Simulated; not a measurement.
# Energies of collinear orders in MnAu₂

MnAu₂ (space group I4/mmm, No. 139), with a = 3.388 Å and c = 8.755 Å. Several collinear patterns were run to self-consistency, and a Heisenberg model was made from the exchange couplings of one of them. Level: PBE.

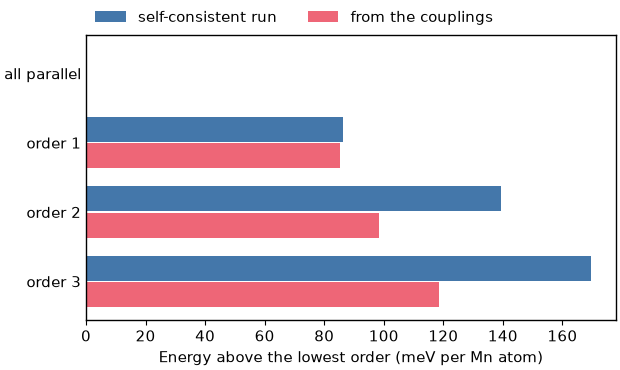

The table tells how many Mn neighbours at a given distance are antiparallel, for the strongest couplings that tell these orders apart (J in meV). Turning one neighbour from parallel to antiparallel adds 2J to the energy per atom. Other couplings, not listed, change the energies by up to 5.75 meV.

| order | of 4 at 3.39 Å (J = 10.3) | of 4 at 4.79 Å (J = 2.43) | of 8 at 4.99 Å (J = 5.54) | of 16 at 6.92 Å (J = 0.67) | of 8 at 8.42 Å (J = −1.63) | self-consistent (meV) | from couplings (meV) |
| --- | --- | --- | --- | --- | --- | --- | --- |
| all parallel | 0 | 0 | 0 | 0 | 0 | 0.00 | 0.00 |
| order 1 | 0 | 0 | 8 | 16 | 8 | 86.5 | 85.2 |
| order 2 | 2 | 4 | 4 | 8 | 4 | 139.5 | 98.5 |
| order 3 | 4 | 0 | 4 | 8 | 4 | 169.5 | 118.5 |

Of the four collinear orders, the one with all moments parallel is lowest. Order 3 costs the most, 169.5 meV. Other patterns weren't tried. The couplings, taken from small rotations in the lowest state, give these energies only roughly: they are off by up to 51.0 meV. The real crystal takes a spiral order below about 360 K (arXiv:2205.13112), which collinear runs can't give. The cell is a computed one from the Materials Project, not a measured one.

Measured cost of the runs behind these results (PBE, spin-polarised, MnAu2, cutoff 420 eV), all on 4 threads of AMD EPYC 9R14 (Zen 4), shared host:

| run | atoms | k-mesh | wall time |
| --- | --- | --- | --- |
| SCF | 3 | 12×12×12 | 7 s |
| SCF | 6 | 6×12×12 | 6.5 s |
| SCF | 6 | 12×6×12 | 16 s |
| SCF | 6 | 12×12×6 | 9.7 s |
| SCF, exchange couplings and bands, from a saved state | 3 | 12×12×12 | 11 min |

Each time is that of one step. Some steps read the files of earlier runs, which need not all be listed here.
